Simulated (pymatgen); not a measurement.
# The Debye–Waller factor in a powder pattern: PbC₂O₄

PbC₂O₄ (space group P1̄, No. 2), a = 5.729 Å, b = 5.756 Å, c = 7.127 Å, α = 70.8°, β = 88.4° and γ = 65.4° (computed by DFT). The lines were computed for Co Kα₁ radiation (1.7890 Å) by kinematic theory, once with the atoms at rest and then with B factors that average 0.56 Å², 1.12 Å² and 2.24 Å². Each pattern is scaled to its strongest line; the right panel compares each line with its height for atoms at rest, relative to the line at the lowest angle.

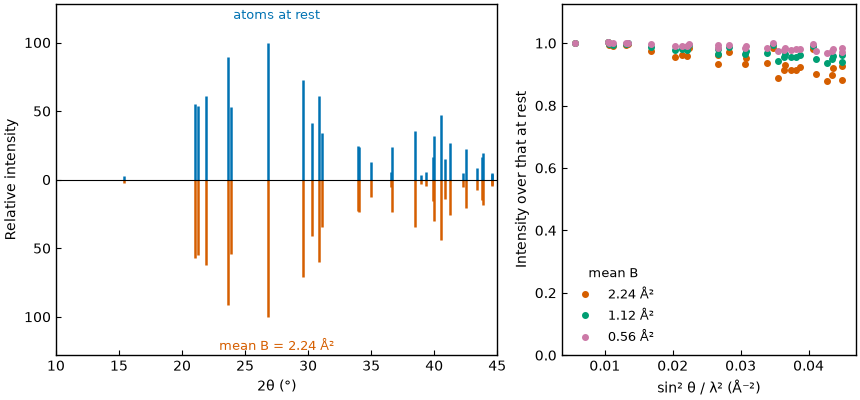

Thermal motion leaves every line where it is and weakens it by exp(−2B sin² θ/λ²), the more the higher the angle. (220) at 44.60°, the line at the highest angle that all runs share, keeps 88 % of its intensity when B averages 2.24 Å², measured against (001) at 15.40°. The formula with that mean B gives 84 %. The difference comes from the atoms' unlike B factors, which weigh differently in each line. Whether PbC₂O₄ takes this structure at room conditions isn't tested here.

What the underlying runs cost (pymatgen, X-ray powder pattern, PbC2O4): 4 runs, 2 to 2.1 s each, on 1 thread of Arm Neoverse N1, shared host.
